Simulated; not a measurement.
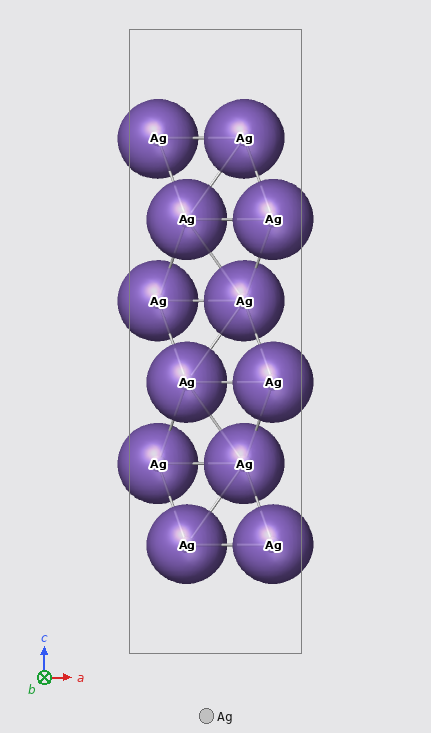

Figure 1: Ag (slab). Isosurface of the valence pseudo-density at 0.3 e/Å³ (purple), seen along the b axis. Sticks mark near contacts.

Not relaxed (largest force 0.3 eV/Å).

All numbers below come from Kohn-Sham DFT of a periodic cell, PBEsol, spin-orbit coupling, built-in PAW.

Core electrons are frozen (PAW), and the valence fields are smoothed inside the atomic spheres.

What does this surface tell about the bonding?

At this value the density breaks into separate islands; it holds about 90 % of the electrons treated as valence (semicore included). It bridges none of the near contacts. It is pinched off along the sampled Ag–Ag (2.93 Å) contacts. On the grid the lowest density along these lines, outside the cores, is 0.2 e/Å³ (Ag–Ag, 2.93 Å).

Does the calculation make it a metal, or give it a gap?

It is gapless in this calculation (a metal or semimetal).

The PBEsol band structure with spin-orbit coupling behind this (6 atoms in its input) took 2.1 min on 4 threads of Arm Neoverse V1, with a peak memory of 2.3 GiB. The host was shared with other jobs. The program was a development build.
